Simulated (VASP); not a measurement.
# How the lattice of MgI₂ takes up heat

MgI₂ (space group P3̄m1, No. 164), a = 4.071 Å and c = 6.682 Å. The phonons behind the curve were computed with LDA in VASP by finite displacements in a 3 × 3 × 2 supercell (a plane-wave cutoff of 350 eV and 2 × 2 × 2 k-points in the supercell).

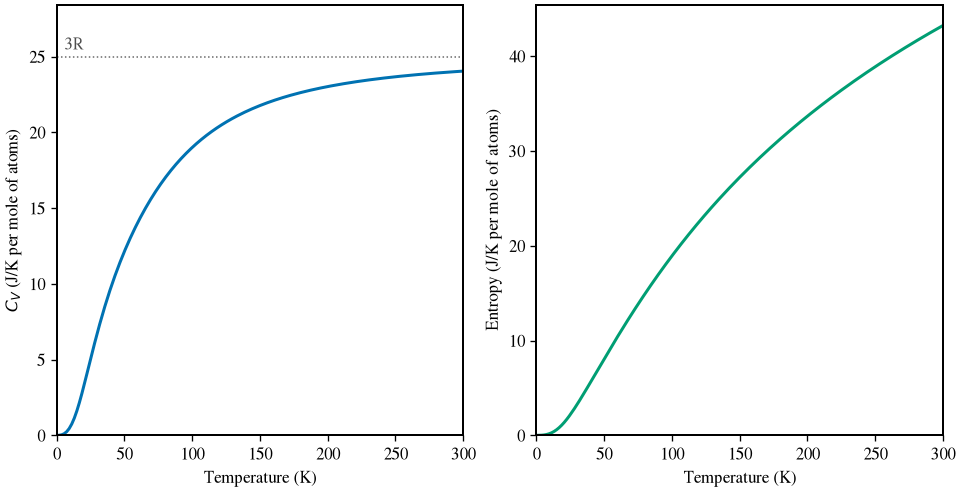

At 300 K the heat capacity is 24.0 J/K per mole of atoms, 96 % of the classical 3R = 24.9. It passes half of the classical value at 52 K. The highest phonon frequency is 297 cm⁻¹, which corresponds to 427 K: far below that temperature the stiffest modes are hardly excited. The vibrational entropy at 300 K is 43.2 J/K per mole of atoms. The calculation is harmonic and at constant volume, so a measured heat capacity at constant pressure lies somewhat higher at high temperature.

The run (VASP, finite displacements, LDA, MgI2, 54 atoms, k-mesh 2×2×2, cutoff 350 eV) took 60 min on 4 MPI ranks of AMD EPYC 7R43 (Zen 3), shared host.
